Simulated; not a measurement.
# Quasiparticle gap of P (layers cut from the bulk crystal)

Aim: the quasiparticle gap of P (layers cut from the bulk crystal), starting from PBE.

Calculated with an electronic-structure code; PBE, then G0W0 on it, plane waves, PAW.

### 1. Set-up

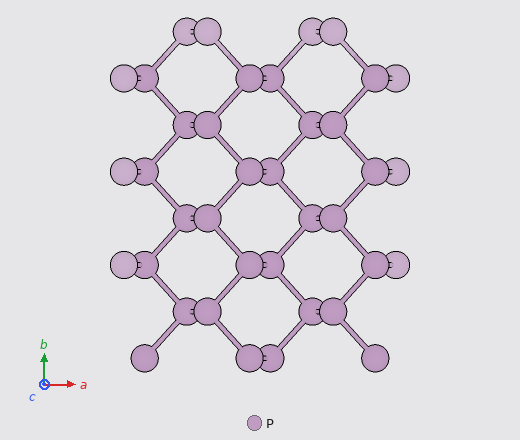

Start, viewed from above; phosphorus pink. 2×3×1 cells are drawn. Some periodic images of atoms are drawn too.

The cell holds 4 atoms: 4 P. Cell: a = 4.440 Å, b = 3.297 Å, c = 27.400 Å, α = 90.0°, β = 90.0°, γ = 90.0°. It derives from P. Vacuum lies along c.

The structure was relaxed with PBE-D3(BJ). The runs that relaxed it are not among those shown. The default PAW set here is soft_1. Its files were made with PBE. The Coulomb interaction is cut off across the vacuum.

### 2. The PBE band structure

Levels along a band path and on the mesh show where this functional puts the band edges.

This step: DFT, PBE, plane waves, PAW.

File input.yaml:

```yaml
crystal:
  lattice:
    - [4.4396593299, 0.0, 0.0]
    - [0.0, 3.2973472277, 0.0]
    - [0.0, 0.0, 27.4]
  atoms:
    - { symbol: P, position: [0.4175149717, 0.3983795, 0.4612761587] }
    - { symbol: P, position: [0.0824850283, 0.8983795, 0.4612761587] }
    - { symbol: P, position: [0.9175149717, 0.8983795, 0.5387238413] }
    - { symbol: P, position: [0.5824850283, 0.3983795, 0.5387238413] }
  periodic: [true, true, false]
kpoints:
  mp_grid: { grid: [4, 6, 1] }
  band_path:
    path: [[0, 0, 0], [0.5, 0, 0], [0.5, 0.5, 0], [0, 0.5, 0], [0, 0, 0]]
    npoints: 10
hamiltonian:
  xc: pbe
  pseudopotentials: { kind: paw, paw: { folder: "./paw" } }
scf:
  occupations: { method: fermi_dirac, width: 0.02 }
  n_extra_bands: 5
output:
  eigenvalues: true
  write_density: true
  write_potential: true
  elf: true
  volumetric_format: npy
```

Started as:

```console
> dft run input.yaml --threads 3 --pin off --max-ram 92160MiB --backend cuda --events-out ev --progress --plain --runs-dir out --devices 1 --max-vram 13GiB
```

Numbers of over 12 decimals in the logs are rounded to 6 here.

Log:

```text
scf.n_extra_bands = 5 over 10 filled bands (N_el = 20.0): the run solves 15 bands
GPUs: using 1 of 1 available (devices: 1).
Engine: dft, x86_64-unknown-linux-gnu
Pseudopotentials: kind: paw
Pseudopotential: P, paw, valence charge 5, recommended cutoff 420 eV (normal), <dir>
Functional definition: PBE
  parameter kappa = 0.804
  parameter beta = 0.066725
  exchange = pbe_x(kappa = kappa, mu = beta*pi^2/3)
  correlation = pbe_c(beta = beta)
device memory: the entry about to start is reckoned to put 1.7 GiB on a device that reports 69.2 GiB free (of which the cap on the GPU budget leaves the run 13.0 GiB)
GPU FFT provider: cuFFT
GPU libraries: cuBLAS 13.8.2, cuFFT 12.4.0, cuSOLVER 12.3.4
Crystal: 4 atoms, lattice volume = 401.111 Å³
Basis set: ecut = 420 eV, 7891 PW (Γ)
Bands: 15, of which v1, the nominal top of the filled ones, is band 10 counted from 1 (9 counted from 0)
Symmetry: 8 space group operations
Space group: Pmna (ITA 53), of the structure as read, at distance tolerance 7.4e-5 Å
k-points: 12 of 24
Non-local potential: P, projectors of the file, l = 0: 2, l = 1: 2, l = 2: 1
PAW form: soft (Blöchl's): semilocal exchange-correlation on the pseudo side does not see the compensation charge
PAW one-centre angular grid: P, 110 points (default); XC on 64 Gauss nodes
Initial density: superposition of atomic densities (neutral atoms: chi_scale 0, normalization atom)
Initial wavefunctions: pseudopotential atomic-orbital guess
GPU buffer pool allocated for 138240 grid points (all kernels)
GPU transforms: local potential and band sums: pruned to the plane-wave sphere, on 30×24×192
Functional: x = pbe(κ = 0.804, μ = 0.219515), c = pbe(β = 0.066725)
SCF iter   1: F=—  HF=-3022.824752 eV  |F-HF|=—  |Δ(HF+E_count)|=         —  Δρ=1.74e-2  dr2=9.01e-1  ethr=3.10e-3  ⟨swp⟩=17.3  Hψ=2394  notcnv=0
preconditioner: auto → Resta (q_TF=auto, 1.655 Å⁻¹)  ε∞=1.8  [insulator: Δε(μ)=0.891 eV  Ē_g=9.322 eV  σ=0.020 eV  W_gap=1.00  n_scr=28 (ndim 8)  ℏωp=8.3 eV  f_vac=0.742  D(μ)=0.00/eV (n_scr^D=0)  ε∞_Penn≈1.8  vacuum switching on, ρ_ref=6.3e-3 e/Å³]
SCF iter   2: F=—  HF=-3022.647699 eV  |F-HF|=—  |Δ(HF+E_count)|=   1.77e-1  Δρ=8.96e-3  dr2=2.27e-1  ethr=3.10e-3  ⟨swp⟩=1.4  Hψ=281  notcnv=0
SCF iter   3: F=—  HF=-3022.613390 eV  |F-HF|=—  |Δ(HF+E_count)|=   3.43e-2  Δρ=1.03e-3  dr2=5.16e-3  ethr=1.13e-3  ⟨swp⟩=3.8  Hψ=392  notcnv=0
SCF iter   4: F=—  HF=-3022.610983 eV  |F-HF|=—  |Δ(HF+E_count)|=   2.41e-3  Δρ=2.39e-4  dr2=4.39e-4  ethr=2.58e-5  ⟨swp⟩=3.5  Hψ=524  notcnv=0
SCF iter   5: F=—  HF=-3022.610946 eV  |F-HF|=—  |Δ(HF+E_count)|=   3.69e-5  Δρ=1.10e-4  dr2=7.83e-5  ethr=2.19e-6  ⟨swp⟩=3.2  Hψ=373  notcnv=0
SCF iter   6: F=—  HF=-3022.610911 eV  |F-HF|=—  |Δ(HF+E_count)|=   3.54e-5  Δρ=1.31e-5  dr2=7.88e-7  ethr=3.91e-7  ⟨swp⟩=3.0  Hψ=372  notcnv=0
SCF iter   7: F=—  HF=-3022.610911 eV  |F-HF|=—  |Δ(HF+E_count)|=   7.28e-7  Δρ=4.23e-6  dr2=1.39e-7  ethr=5.00e-10  ⟨swp⟩=9.1  Hψ=998  notcnv=0
SCF iter   8: F=-3022.610911 eV  HF=-3022.610911 eV  |F-HF|=8.04e-10  |Δ(HF+E_count)|=   3.18e-8  Δρ=4.18e-7  dr2=1.32e-9  ethr=5.00e-10  ⟨swp⟩=2.6  Hψ=379  notcnv=0
SCF 1 converged in 8 iterations: F = -3022.610911 eV  dr2 = 1.32e-9
  greatest PAW one-centre occupation: 0.807 electrons in one spin orbital (limit 2), on the P atom at site 3 (counted from 0), in its partial waves of l = 0
device memory: the entry about to start is reckoned to put 3.0 GiB on a device that reports 71.4 GiB free (of which the cap on the GPU budget leaves the run 13.0 GiB)
NSCF: frozen V_eff on 41 k-points, pencils in batches of 32, up to order 68
WARN: The output density's exchange-correlation potential varies sharply where the density is thin. Do not read a vacuum level from v_tot or v_xc, or from such a field of the output density. On a cell that repeats whose density bears no net charge and no dipole along the vacuum's axis use v_es (v_loc + v_h of the components); under efield.dipole_correction with no amplitude use v_es + v_field, which holds any externa [...]
SCF converged after 8 iterations
Free energy (F): -3022.610911 eV
Harris-Foulkes:  -3022.610911 eV  (|F-HF|=8.04e-10)
Internal energy: -3022.610911 eV  (E = F + TS)
E sigma→0 (E₀):  -3022.610911 eV
Fermi energy:    -4.542415 eV
--- Per-component energies (eV) ---
  E_band       = -222.417608
  E_kinetic    = 273.411202
  E_local      = -13751.125206  (includes V_loc(G=0)·N_el)
  E_nonlocal   = 130.265406
  E_hartree    = 6699.045587
  E_xc         = -290.313580
  E_vxc        = -242.281048  (∫ρ·V_xc dr)
  E_paw        = -2232.620133  (= ΣΔE_a)
  E_vpaw       = -30.781054  (= ΣTr[D̂ρ^β])
  E_aug_tail   = -0.000001  (compensation charges beyond the density's cutoff)
  E_ewald      = 6148.725814
  E_smearing   = -0.000000  (= −TS)
  E_closure    = -0.000000  (closes the sum)
  Σ components = -3022.610911   (vs F -3022.610911, Δ=0.00e0)
--- Band table (eV; the first three rows and the last of 12) ---
  k-point 0: bands = [... 6 lower, -8.3918, -6.7811, -6.6930, -4.9102, -4.1747, -3.3679, -2.2188, -1.4751, ... 1 higher]
  k-point 1: bands = [... 6 lower, -9.3157, -7.7687, -6.6423, -5.0576, -3.8573, -2.8787, -1.0948 (-1.0948°), -0.7389, ... 1 higher]
  k-point 2: bands = [... 6 lower, -8.5095, -7.7089, -6.7829, -5.8919, -3.9359, -3.0049, -2.7303, -2.2379, ... 1 higher]
  k-point 11: bands = [... 6 lower, -9.7725, -9.7725, -6.2127, -6.2127, -2.5119, -2.5119, -0.6695, -0.6695, ... 1 higher]
  ° read free of the cell's end (the report's vacuum.weakly_bound_levels)
```

Run time: 18 s. Hardware: 1 × NVIDIA H100 80GB HBM3 (shared by 6 runs) with 3 threads of AMD EPYC 7R13 (Zen 3), shared host; peak memory 0.97 GiB.

Reading the cycles: dr2 is the Hartree energy of the density residual (eV), the measure of convergence; HF is the Harris–Foulkes estimate of the energy, which meets the free energy F at convergence.

Numbers from this step:

| Item | Value |
| --- | --- |
| filled bands | 10 |
| gap | 0.7343 eV |
| valence top at | k = (0.000, 0.050, 0.000) |
| conduction bottom at | Γ |
| least direct gap | 0.7355 eV |
| cell height | 27.4 Å |
| thickness between outer atoms | 2.122 Å |
| ionisation potential (top face) | 4.909 eV |
| electron affinity (top face) | 4.175 eV |

Over mesh and path the gap is 0.734 eV, from k = (0.000, 0.050, 0.000) to k = Γ. The least direct gap found is 0.736 eV, at k = Γ. The program's warnings for this run: xc potential rough in thin density.

The electronic bands at the labelled points (eV, zero at the top of the highest nominally filled band):

```csv
point,band 7,band 8,band 9,band 10,band 11,band 12,band 13,band 14
Γ,-3.48,-1.87,-1.78,0.00,0.73,1.54,2.69,3.43
X,-2.58,-2.58,-1.05,-1.05,2.07,2.07,3.46,3.46
S,-4.86,-4.86,-1.30,-1.30,2.40,2.40,4.24,4.24
Y,-2.74,-2.74,-2.03,-2.03,1.28,1.28,1.94,1.94
Γ,-3.48,-1.87,-1.78,0.00,0.73,1.54,2.69,3.43
```

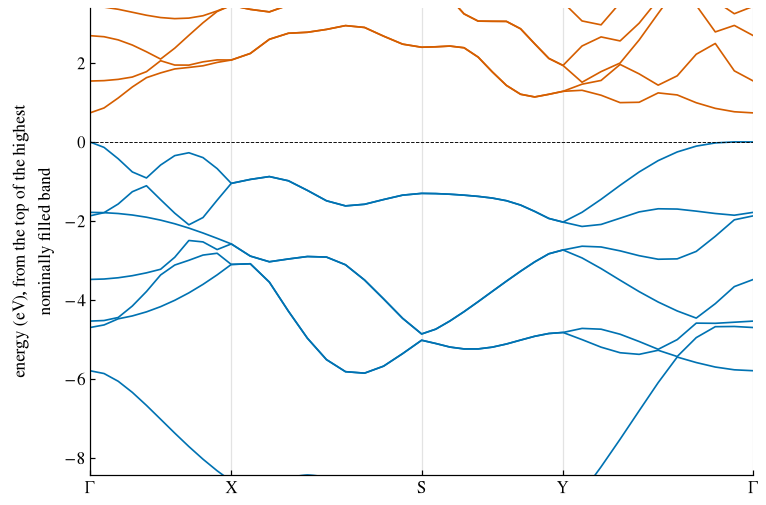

Electronic bands along the path; lines of filled and empty bands in two colours.

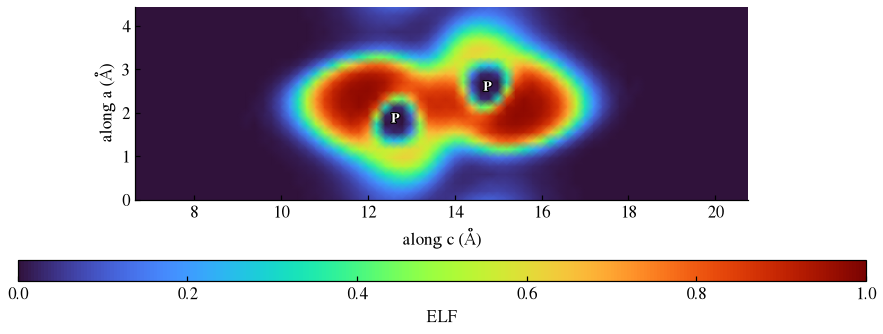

ELF in the ca plane at fractional y = 0.398, with atoms of P within 0.2 Å of it. It is the smooth field of the valence electrons, not physical close to the nuclei. The far vacuum is left out of the map.

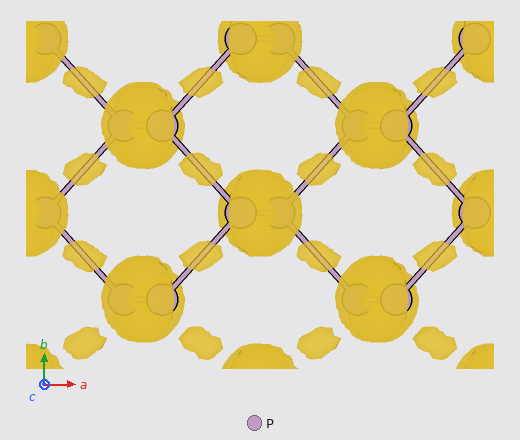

Surface of ELF = 0.85. 2×2×1 cells are drawn.

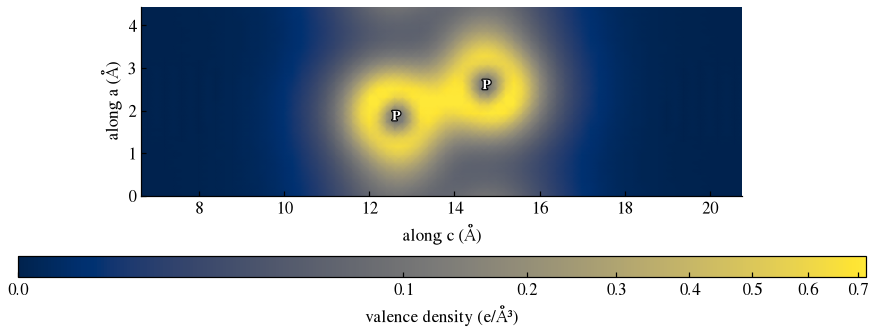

Valence density in the ca plane at fractional y = 0.398, with atoms of P within 0.2 Å of it. It is the smooth field of the valence electrons, not physical close to the nuclei. The colour scale is stretched toward low values. The far vacuum is left out of the map.

(Continued in part 2 of 2.)

[Paths, hosts, dates, memory and timing lines, banners, echoed tables and standing remarks are left out of the program output.]

[Logs are printed without paths, hosts, clocks, repeated set-up lines and the standing remarks that a program may print on its own settings, such as how far it seeks lower states.]

[Runs of the session that timed out or met a known fault of the program may be left out.]

[Cells called generated may have been cut or substituted from an entry of the Crystallography Open Database or the Materials Project.]

[Hosts, paths, dates, database ids (printed as entryN), source tags and the programs' standing remarks are cut or masked in the printed files.]
